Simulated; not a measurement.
**SiAs+ (singlet): RKS PBE0, RPA-PBE over a scan of the distance Si1–As2, cc-pVDZ**

Aim: run SiAs+ (singlet) with these functionals over a scan of the distance Si1–As2, and hold them against the top wave-function level at the same points.

The runs use an electronic-structure code, Gaussian basis; cc-pVDZ, all electrons in the functionals, frozen cores in the correlation of double hybrids and RPA.

Plan: RKS PBE0, RPA-PBE, at 1.858 Å; 2.095 Å; 2.340 Å; 2.621 Å; 2.871 Å; 3.224 Å; 3.763 Å; 4.272 Å; 5.218 Å; 6.344 Å; 8.015 Å (not every functional at every point).

26 further runs of the same task are left out: 3 for a known fault of the program, 19 that didn't finish, 4 set aside as unsound or not needed.

### 1 The geometry

The geometry derives from a PBE0/def2-TZVP stationary point (not a proven minimum). One bond is set to the value named and the two fragments are kept rigid. No spin-orbit coupling is included. The filled d shell of As may be among the frozen orbitals whatever the setting's name suggests; the logs give the count.

2 atoms, charge 1, spin multiplicity 1.

Atoms are counted from 1 here; the program's logs count them from 0.

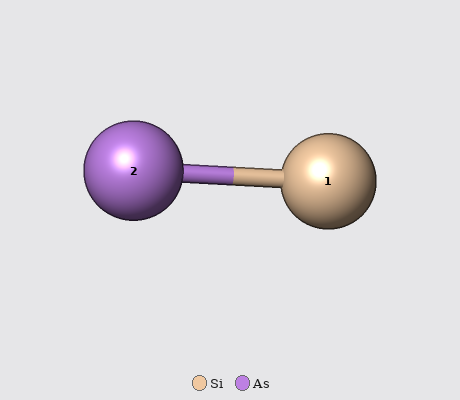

The geometry (silicon light orange, arsenic purple); atoms are numbered from 1 in the order of the file.

No dispersion term is added.

The geometry shown and the zero of energy belong to the point 2.095 Å. The yardstick, RCCSDTQ, and other wave-function levels (R restricted, U unrestricted, valence and pair active spaces) come from earlier runs.

### 2 RKS PBE0, 1.858 Å

Contents of in.yaml:

```yaml
crystal:
  periodic: [false, false, false]
  atoms:
    - {symbol: Si, position_ang: [0.000000, 0.000000, 0.000000]}
    - {symbol: As, position_ang: [0.000000, 0.000000, 1.858000]}
basis:
  gaussian: {orbitals: cc-pVDZ}
total_charge: 1
hamiltonian: {xc: {name: PBE0}}
```

On the command line:

```sh
dft run in.yaml --threads 1 --pin off --events-out ev --progress --plain --max-ram 2393MiB
```

What it wrote:

```text
Functional definition: PBE0
  name "PBE0"
  cite "Adamo & Barone, J. Chem. Phys. 110, 6158 (1999) doi:10.1063/1.478522"
  cite "Perdew, Burke & Ernzerhof, Phys. Rev. Lett. 77, 3865 (1996) doi:10.1103/PhysRevLett.77.3865"
  parent pbe
  parameter a = 0.25
  parameter kappa = 0.804
  parameter beta = 0.06672455060314922
  exchange = (1 - a)*pbe_x(kappa = kappa, mu = beta*pi^2/3) + a*exact_x
  correlation = pbe_c(beta = beta)
514 factors; integrals over basis functions are off by at most 1.1e-3 eV
mean field evaluation 1: about -68690.9093 eV, gradient 2.8e1 eV
mean field evaluation 2: about -68674.6794 eV, gradient 6.8e1 eV
mean field evaluation 4: about -68694.2961 eV, gradient 3.1e0 eV
mean field evaluation 8: about -68694.3379 eV, gradient 1.8e-2 eV
mean field evaluation 16: about -68694.3379 eV, gradient 4.7e-6 eV
mean field -68694.33787638 eV, -2524.4703542625 hartree, gradient 4.7e-6 eV, S^2 0.000000; 1 other end points of the search recorded, 0 dependent functions left out
reference -68694.33789403 eV, -2524.4703549110 hartree; 23, 23 occupied and 22, 22 virtual orbitals, 514 factors
Total energy: -68694.33789403 eV, -2524.4703549110 hartree
```

Wall time 0.9 s (1 thread of Arm Neoverse V2, shared host).

### 3 RKS PBE0, 2.095 Å

Contents of in.yaml:

```yaml
crystal:
  periodic: [false, false, false]
  atoms:
    - {symbol: Si, position_ang: [0.000000, 0.000000, 0.000000]}
    - {symbol: As, position_ang: [0.000000, 0.000000, 2.095000]}
basis:
  gaussian: {orbitals: cc-pVDZ}
total_charge: 1
hamiltonian: {xc: {name: PBE0}}
```

The command is unchanged.

What it wrote, shortened:

```text
Functional definition: PBE0
  name "PBE0"
  cite "Adamo & Barone, J. Chem. Phys. 110, 6158 (1999) doi:10.1063/1.478522"
  cite "Perdew, Burke & Ernzerhof, Phys. Rev. Lett. 77, 3865 (1996) doi:10.1103/PhysRevLett.77.3865"
  parent pbe
[...]
514 factors; integrals over basis functions are off by at most 8.1e-4 eV
[...]
mean field -68695.33562782 eV, -2524.5070209514 hartree, gradient 2.5e-5 eV, S^2 0.000000; 9 other end points of the search recorded, 0 dependent functions left out
reference -68695.33564560 eV, -2524.5070216050 hartree; 23, 23 occupied and 22, 22 virtual orbitals, 514 factors
Total energy: -68695.33564560 eV, -2524.5070216050 hartree
```

Wall time 2.6 s (1 thread of Arm Neoverse V2, shared host).

### 4 RKS PBE0, 2.340 Å

Contents of in.yaml:

```yaml
crystal:
  periodic: [false, false, false]
  atoms:
    - {symbol: Si, position_ang: [0.000000, 0.000000, 0.000000]}
    - {symbol: As, position_ang: [0.000000, 0.000000, 2.339600]}
basis:
  gaussian: {orbitals: cc-pVDZ}
total_charge: 1
hamiltonian: {xc: {name: PBE0}}
```

Launched as before.

What it wrote:

```text
Functional definition: PBE0
  name "PBE0"
  cite "Adamo & Barone, J. Chem. Phys. 110, 6158 (1999) doi:10.1063/1.478522"
  cite "Perdew, Burke & Ernzerhof, Phys. Rev. Lett. 77, 3865 (1996) doi:10.1103/PhysRevLett.77.3865"
  parent pbe
  parameter a = 0.25
  parameter kappa = 0.804
  parameter beta = 0.06672455060314922
  exchange = (1 - a)*pbe_x(kappa = kappa, mu = beta*pi^2/3) + a*exact_x
  correlation = pbe_c(beta = beta)
514 factors; integrals over basis functions are off by at most 1.1e-3 eV
mean field evaluation 1: about -68695.1596 eV, gradient 1.2e1 eV
mean field evaluation 2: about -68693.9202 eV, gradient 2.1e1 eV
mean field evaluation 4: about -68695.8471 eV, gradient 6.5e-1 eV
mean field evaluation 8: about -68695.8470 eV, gradient 9.1e-4 eV
mean field evaluation 16: about -68695.8470 eV, gradient 6.4e-2 eV
mean field -68695.84697452 eV, -2524.5258125962 hartree, gradient 1.9e-5 eV, S^2 0.000000; 2 other end points of the search recorded, 0 dependent functions left out
reference -68695.84699260 eV, -2524.5258132605 hartree; 23, 23 occupied and 22, 22 virtual orbitals, 514 factors
Total energy: -68695.84699260 eV, -2524.5258132605 hartree
```

Run time: 1.1 s. Hardware: 1 thread of Arm Neoverse V2, shared host.

From 2.095 Å: -11.8 kcal/mol.

### 5 RKS PBE0, 2.621 Å

Contents of in.yaml:

```yaml
crystal:
  periodic: [false, false, false]
  atoms:
    - {symbol: Si, position_ang: [0.000000, 0.000000, 0.000000]}
    - {symbol: As, position_ang: [0.000000, 0.000000, 2.621000]}
basis:
  gaussian: {orbitals: cc-pVDZ}
total_charge: 1
hamiltonian: {xc: {name: PBE0}}
```

Launched as before.

What it wrote:

```text
Functional definition: PBE0
  name "PBE0"
  cite "Adamo & Barone, J. Chem. Phys. 110, 6158 (1999) doi:10.1063/1.478522"
  cite "Perdew, Burke & Ernzerhof, Phys. Rev. Lett. 77, 3865 (1996) doi:10.1103/PhysRevLett.77.3865"
  parent pbe
  parameter a = 0.25
  parameter kappa = 0.804
  parameter beta = 0.06672455060314922
  exchange = (1 - a)*pbe_x(kappa = kappa, mu = beta*pi^2/3) + a*exact_x
  correlation = pbe_c(beta = beta)
514 factors; integrals over basis functions are off by at most 1.2e-3 eV
mean field evaluation 1: about -68694.0546 eV, gradient 1.7e1 eV
mean field evaluation 2: about -68682.5774 eV, gradient 4.7e1 eV
mean field evaluation 4: about -68695.5121 eV, gradient 1.5e0 eV
mean field evaluation 8: about -68695.5230 eV, gradient 1.3e-2 eV
mean field evaluation 16: about -68695.5258 eV, gradient 2.9e-2 eV
mean field -68695.52301586 eV, -2524.5139073350 hartree, gradient 1.9e-5 eV, S^2 0.000000; 1 other end points of the search recorded, 0 dependent functions left out
reference -68695.52303454 eV, -2524.5139080214 hartree; 23, 23 occupied and 22, 22 virtual orbitals, 514 factors
Total energy: -68695.52303454 eV, -2524.5139080214 hartree
```

Wall time 0.99 s (1 thread of Arm Neoverse V2, shared host).

From 2.095 Å: -4.3 kcal/mol.

### 6 RKS PBE0, 2.871 Å

Contents of in.yaml:

```yaml
crystal:
  periodic: [false, false, false]
  atoms:
    - {symbol: Si, position_ang: [0.000000, 0.000000, 0.000000]}
    - {symbol: As, position_ang: [0.000000, 0.000000, 2.871000]}
basis:
  gaussian: {orbitals: cc-pVDZ}
total_charge: 1
hamiltonian: {xc: {name: PBE0}}
```

Launched as before.

What it wrote:

```text
Functional definition: PBE0
  name "PBE0"
  cite "Adamo & Barone, J. Chem. Phys. 110, 6158 (1999) doi:10.1063/1.478522"
  cite "Perdew, Burke & Ernzerhof, Phys. Rev. Lett. 77, 3865 (1996) doi:10.1103/PhysRevLett.77.3865"
  parent pbe
  parameter a = 0.25
  parameter kappa = 0.804
  parameter beta = 0.06672455060314922
  exchange = (1 - a)*pbe_x(kappa = kappa, mu = beta*pi^2/3) + a*exact_x
  correlation = pbe_c(beta = beta)
514 factors; integrals over basis functions are off by at most 9.7e-4 eV
mean field evaluation 1: about -68692.2882 eV, gradient 2.1e1 eV
mean field evaluation 2: about -68667.3457 eV, gradient 6.0e1 eV
mean field evaluation 4: about -68694.8929 eV, gradient 2.2e0 eV
mean field evaluation 8: about -68694.9189 eV, gradient 2.0e-1 eV
mean field evaluation 16: about -68694.8824 eV, gradient 3.2e0 eV
mean field -68694.91914025 eV, -2524.4917153155 hartree, gradient 6.7e-6 eV, S^2 0.000000; 1 other end points of the search recorded, 0 dependent functions left out
reference -68694.91915948 eV, -2524.4917160221 hartree; 23, 23 occupied and 22, 22 virtual orbitals, 514 factors
Total energy: -68694.91915948 eV, -2524.4917160221 hartree
```

Run time: 0.99 s. Hardware: 1 thread of Arm Neoverse V2, shared host.

From 2.095 Å: +9.6 kcal/mol.

### 7 RKS PBE0, 3.224 Å

Contents of in.yaml:

```yaml
crystal:
  periodic: [false, false, false]
  atoms:
    - {symbol: Si, position_ang: [0.000000, 0.000000, 0.000000]}
    - {symbol: As, position_ang: [0.000000, 0.000000, 3.224000]}
basis:
  gaussian: {orbitals: cc-pVDZ}
total_charge: 1
hamiltonian: {xc: {name: PBE0}}
```

Launched as before.

What it wrote:

```text
Functional definition: PBE0
  name "PBE0"
  cite "Adamo & Barone, J. Chem. Phys. 110, 6158 (1999) doi:10.1063/1.478522"
  cite "Perdew, Burke & Ernzerhof, Phys. Rev. Lett. 77, 3865 (1996) doi:10.1103/PhysRevLett.77.3865"
  parent pbe
  parameter a = 0.25
  parameter kappa = 0.804
  parameter beta = 0.06672455060314922
  exchange = (1 - a)*pbe_x(kappa = kappa, mu = beta*pi^2/3) + a*exact_x
  correlation = pbe_c(beta = beta)
514 factors; integrals over basis functions are off by at most 9.1e-4 eV
mean field evaluation 1: about -68689.2841 eV, gradient 2.5e1 eV
mean field evaluation 2: about -68630.9358 eV, gradient 9.1e1 eV
mean field evaluation 4: about -68693.7104 eV, gradient 6.5e0 eV
mean field evaluation 8: about -68693.9920 eV, gradient 3.3e-1 eV
mean field evaluation 16: about -68693.9915 eV, gradient 8.4e-5 eV
mean field -68693.99154411 eV, -2524.4576267861 hartree, gradient 5.6e-6 eV, S^2 0.000000; 1 other end points of the search recorded, 0 dependent functions left out
reference -68693.99156410 eV, -2524.4576275207 hartree; 23, 23 occupied and 22, 22 virtual orbitals, 514 factors
Total energy: -68693.99156410 eV, -2524.4576275207 hartree
```

Run time: 1.1 s. Hardware: 1 thread of Arm Neoverse V2, shared host.

From 2.095 Å: +31.0 kcal/mol.

### 8 RKS PBE0, 3.763 Å

Contents of in.yaml:

```yaml
crystal:
  periodic: [false, false, false]
  atoms:
    - {symbol: Si, position_ang: [0.000000, 0.000000, 0.000000]}
    - {symbol: As, position_ang: [0.000000, 0.000000, 3.763000]}
basis:
  gaussian: {orbitals: cc-pVDZ}
total_charge: 1
hamiltonian: {xc: {name: PBE0}}
```

Same command.

What it wrote, shortened:

```text
Functional definition: PBE0
  name "PBE0"
  cite "Adamo & Barone, J. Chem. Phys. 110, 6158 (1999) doi:10.1063/1.478522"
  cite "Perdew, Burke & Ernzerhof, Phys. Rev. Lett. 77, 3865 (1996) doi:10.1103/PhysRevLett.77.3865"
  parent pbe
[...]
514 factors; integrals over basis functions are off by at most 2.5e-4 eV
[...]
mean field -68692.82105820 eV, -2524.4146122225 hartree, gradient 3.6e-5 eV, S^2 0.000000; 4 other end points of the search recorded, 0 dependent functions left out
reference -68692.82107895 eV, -2524.4146129850 hartree; 23, 23 occupied and 22, 22 virtual orbitals, 514 factors
Total energy: -68692.82107895 eV, -2524.4146129850 hartree
```

Wall time 1.5 s (1 thread of Arm Neoverse V2, shared host).

From 2.095 Å: +58.0 kcal/mol.

### 9 RKS PBE0, 4.272 Å

Contents of in.yaml:

```yaml
crystal:
  periodic: [false, false, false]
  atoms:
    - {symbol: Si, position_ang: [0.000000, 0.000000, 0.000000]}
    - {symbol: As, position_ang: [0.000000, 0.000000, 4.272000]}
basis:
  gaussian: {orbitals: cc-pVDZ}
total_charge: 1
hamiltonian: {xc: {name: PBE0}}
```

The command is unchanged.

What it wrote, shortened:

```text
Functional definition: PBE0
  name "PBE0"
  cite "Adamo & Barone, J. Chem. Phys. 110, 6158 (1999) doi:10.1063/1.478522"
  cite "Perdew, Burke & Ernzerhof, Phys. Rev. Lett. 77, 3865 (1996) doi:10.1103/PhysRevLett.77.3865"
  parent pbe
[...]
516 factors; integrals over basis functions are off by at most 1.7e-4 eV
[...]
mean field -68692.08754344 eV, -2524.3876560523 hartree, gradient 1.0e-5 eV, S^2 0.000000; 5 other end points of the search recorded, 0 dependent functions left out
reference -68692.08756517 eV, -2524.3876568507 hartree; 23, 23 occupied and 22, 22 virtual orbitals, 516 factors
Total energy: -68692.08756517 eV, -2524.3876568507 hartree
```

Wall time 2.1 s (1 thread of Arm Neoverse V2, shared host).

From 2.095 Å: +74.9 kcal/mol.

### 10 RKS PBE0, 5.218 Å

Contents of in.yaml:

```yaml
crystal:
  periodic: [false, false, false]
  atoms:
    - {symbol: Si, position_ang: [0.000000, 0.000000, 0.000000]}
    - {symbol: As, position_ang: [0.000000, 0.000000, 5.218000]}
basis:
  gaussian: {orbitals: cc-pVDZ}
total_charge: 1
hamiltonian: {xc: {name: PBE0}}
```

Same command.

What it wrote, shortened:

```text
Functional definition: PBE0
  name "PBE0"
  cite "Adamo & Barone, J. Chem. Phys. 110, 6158 (1999) doi:10.1063/1.478522"
  cite "Perdew, Burke & Ernzerhof, Phys. Rev. Lett. 77, 3865 (1996) doi:10.1103/PhysRevLett.77.3865"
  parent pbe
[...]
514 factors; integrals over basis functions are off by at most 2.9e-4 eV
[...]
mean field -68691.50581417 eV, -2524.3662778957 hartree, gradient 6.9e-6 eV, S^2 0.000000; 4 other end points of the search recorded, 0 dependent functions left out
reference -68691.50583733 eV, -2524.3662787470 hartree; 23, 23 occupied and 22, 22 virtual orbitals, 514 factors
Total energy: -68691.50583733 eV, -2524.3662787470 hartree
```

It took 1.9 s on 1 thread of Arm Neoverse V2, shared host.

From 2.095 Å: +88.3 kcal/mol.

### 11 RKS PBE0, 6.344 Å

Contents of in.yaml:

```yaml
crystal:
  periodic: [false, false, false]
  atoms:
    - {symbol: Si, position_ang: [0.000000, 0.000000, 0.000000]}
    - {symbol: As, position_ang: [0.000000, 0.000000, 6.344000]}
basis:
  gaussian: {orbitals: cc-pVDZ}
total_charge: 1
hamiltonian: {xc: {name: PBE0}}
```

Same command.

What it wrote, shortened:

```text
Functional definition: PBE0
  name "PBE0"
  cite "Adamo & Barone, J. Chem. Phys. 110, 6158 (1999) doi:10.1063/1.478522"
  cite "Perdew, Burke & Ernzerhof, Phys. Rev. Lett. 77, 3865 (1996) doi:10.1103/PhysRevLett.77.3865"
  parent pbe
[...]
514 factors; integrals over basis functions are off by at most 9.6e-5 eV
[...]
mean field -68691.32154793 eV, -2524.3595062363 hartree, gradient 9.7e-6 eV, S^2 0.000000; 8 other end points of the search recorded, 0 dependent functions left out
reference -68691.32157400 eV, -2524.3595071945 hartree; 23, 23 occupied and 22, 22 virtual orbitals, 514 factors
Total energy: -68691.32157400 eV, -2524.3595071945 hartree
```

It took 5.5 s on 1 thread of Arm Neoverse V2, shared host.

From 2.095 Å: +92.6 kcal/mol.

### 12 RPA-PBE, 1.858 Å

Contents of in.yaml:

```yaml
crystal:
  periodic: [false, false, false]
  atoms:
    - {symbol: Si, position_ang: [0.000000, 0.000000, 0.000000]}
    - {symbol: As, position_ang: [0.000000, 0.000000, 1.858000]}
basis:
  gaussian: {orbitals: cc-pVDZ}
total_charge: 1
magnetization: {spin_polarized: true, initial_magnetization: 0}
hamiltonian: {xc: {name: PBE}}
correlation: {method: rpa, electrons: outside_noble_gas}
```

Same command.

What it wrote, shortened:

```text
Functional definition: PBE
  name "PBE"
  cite "Perdew, Burke & Ernzerhof, Phys. Rev. Lett. 77, 3865 (1996) doi:10.1103/PhysRevLett.77.3865"
  parent pbe
[...]
514 factors; integrals over basis functions are off by at most 1.1e-3 eV
[...]
mean field -68692.48795955 eV, -2524.4023710728 hartree, gradient 1.1e-6 eV, S^2 0.796648; 20 other end points of the search recorded, 0 dependent functions left out
19 core orbitals not correlated: weight in the atoms' cores, before any rotation towards them, 0.999 or more for the frozen orbitals, at most 0.001 for the correlated occupied ones
reference -68644.78436070 eV, -2522.6492961496 hartree; 4, 4 occupied and 22, 22 virtual orbitals, 514 factors
Total energy: -68652.32501264 eV, -2522.9264099973 hartree
```

It took 13 s on 1 thread of Arm Neoverse V2, shared host.

From the report: ⟨S²⟩ of the determinant 0.797 (pure singlet: 0.00). The determinant is far from a pure spin state, so its energy mixes those of several spin states (harmless only where they are near-degenerate, as at dissociation).

### 13 RPA-PBE, 2.095 Å

Changes to in.yaml since step 12:

```diff
@@ -4,3 +4,3 @@
     - {symbol: Si, position_ang: [0.000000, 0.000000, 0.000000]}
-    - {symbol: As, position_ang: [0.000000, 0.000000, 1.858000]}
+    - {symbol: As, position_ang: [0.000000, 0.000000, 2.095000]}
 basis:
```

The command is unchanged.

What it wrote, shortened:

```text
Functional definition: PBE
  name "PBE"
  cite "Perdew, Burke & Ernzerhof, Phys. Rev. Lett. 77, 3865 (1996) doi:10.1103/PhysRevLett.77.3865"
  parent pbe
[...]
514 factors; integrals over basis functions are off by at most 8.1e-4 eV
[...]
mean field -68693.92630742 eV, -2524.4552293820 hartree, gradient 1.6e-6 eV, S^2 1.010984; 25 other end points of the search recorded, 0 dependent functions left out
19 core orbitals not correlated: weight in the atoms' cores, before any rotation towards them, 0.999 or more for the frozen orbitals, at most 0.000 for the correlated occupied ones
reference -68646.60808999 eV, -2522.7163169650 hartree; 4, 4 occupied and 22, 22 virtual orbitals, 514 factors
Total energy: -68653.99006724 eV, -2522.9875996253 hartree
```

Wall time 18 s (1 thread of Arm Neoverse V2, shared host).

From the report: ⟨S²⟩ of the determinant 1.011 (pure singlet: 0.00). The determinant is far from a pure spin state, so its energy mixes those of several spin states (harmless only where they are near-degenerate, as at dissociation).

### 14 RPA-PBE, 2.340 Å

Changes to in.yaml since step 13:

```diff
@@ -4,3 +4,3 @@
     - {symbol: Si, position_ang: [0.000000, 0.000000, 0.000000]}
-    - {symbol: As, position_ang: [0.000000, 0.000000, 2.095000]}
+    - {symbol: As, position_ang: [0.000000, 0.000000, 2.339600]}
 basis:
```

Same command.

What it wrote, shortened:

```text
Functional definition: PBE
  name "PBE"
  cite "Perdew, Burke & Ernzerhof, Phys. Rev. Lett. 77, 3865 (1996) doi:10.1103/PhysRevLett.77.3865"
  parent pbe
[...]
514 factors; integrals over basis functions are off by at most 1.1e-3 eV
[...]
mean field -68694.33450915 eV, -2524.4702305189 hartree, gradient 1.1e-6 eV, S^2 1.003898; 18 other end points of the search recorded, 0 dependent functions left out
19 core orbitals not correlated: weight in the atoms' cores, before any rotation towards them, 1.000 or more for the frozen orbitals, at most 0.000 for the correlated occupied ones
reference -68647.31557544 eV, -2522.7423165759 hartree; 4, 4 occupied and 22, 22 virtual orbitals, 514 factors
Total energy: -68654.53487248 eV, -2523.0076208485 hartree
```

It took 14 s on 1 thread of Arm Neoverse V2, shared host.

From the report: ⟨S²⟩ of the determinant 1.004 (pure singlet: 0.00). The determinant is far from a pure spin state, so its energy mixes those of several spin states (harmless only where they are near-degenerate, as at dissociation).

From 2.095 Å: -12.6 kcal/mol.

### 15 RPA-PBE, 2.621 Å

Changes to in.yaml since step 14:

```diff
@@ -4,3 +4,3 @@
     - {symbol: Si, position_ang: [0.000000, 0.000000, 0.000000]}
-    - {symbol: As, position_ang: [0.000000, 0.000000, 2.339600]}
+    - {symbol: As, position_ang: [0.000000, 0.000000, 2.621000]}
 basis:
```

The command is unchanged.

What it wrote, shortened:

```text
Functional definition: PBE
  name "PBE"
  cite "Perdew, Burke & Ernzerhof, Phys. Rev. Lett. 77, 3865 (1996) doi:10.1103/PhysRevLett.77.3865"
  parent pbe
[...]
514 factors; integrals over basis functions are off by at most 1.2e-3 eV
[...]
mean field -68694.10489431 eV, -2524.4617923291 hartree, gradient 1.3e-6 eV, S^2 1.003899; 18 other end points of the search recorded, 0 dependent functions left out
19 core orbitals not correlated: weight in the atoms' cores, before any rotation towards them, 1.000 or more for the frozen orbitals, at most 0.000 for the correlated occupied ones
reference -68646.76804117 eV, -2522.7221950623 hartree; 4, 4 occupied and 22, 22 virtual orbitals, 514 factors
Total energy: -68654.33939464 eV, -2523.0004371705 hartree
```

Run time: 13 s. Hardware: 1 thread of Arm Neoverse V2, shared host.

From the report: ⟨S²⟩ of the determinant 1.004 (pure singlet: 0.00). The determinant is far from a pure spin state, so its energy mixes those of several spin states (harmless only where they are near-degenerate, as at dissociation).

From 2.095 Å: -8.1 kcal/mol.

### 16 RPA-PBE, 2.871 Å

Changes to in.yaml since step 15:

```diff
@@ -4,3 +4,3 @@
     - {symbol: Si, position_ang: [0.000000, 0.000000, 0.000000]}
-    - {symbol: As, position_ang: [0.000000, 0.000000, 2.621000]}
+    - {symbol: As, position_ang: [0.000000, 0.000000, 2.871000]}
 basis:
```

Launched as before.

What it wrote, shortened:

```text
Functional definition: PBE
  name "PBE"
  cite "Perdew, Burke & Ernzerhof, Phys. Rev. Lett. 77, 3865 (1996) doi:10.1103/PhysRevLett.77.3865"
  parent pbe
[...]
514 factors; integrals over basis functions are off by at most 9.7e-4 eV
[...]
mean field -68693.59827075 eV, -2524.4431742567 hartree, gradient 8.0e-6 eV, S^2 1.003922; 22 other end points of the search recorded, 0 dependent functions left out
19 core orbitals not correlated: weight in the atoms' cores, before any rotation towards them, 1.000 or more for the frozen orbitals, at most 0.000 for the correlated occupied ones
reference -68645.98031498 eV, -2522.6932466587 hartree; 4, 4 occupied and 22, 22 virtual orbitals, 514 factors
Total energy: -68653.89375458 eV, -2522.9840602001 hartree
```

Wall time 14 s (1 thread of Arm Neoverse V2, shared host).

From the report: ⟨S²⟩ of the determinant 1.004 (pure singlet: 0.00). The determinant is far from a pure spin state, so its energy mixes those of several spin states (harmless only where they are near-degenerate, as at dissociation).

From 2.095 Å: +2.2 kcal/mol.

(Continued in part 2 of 2.)
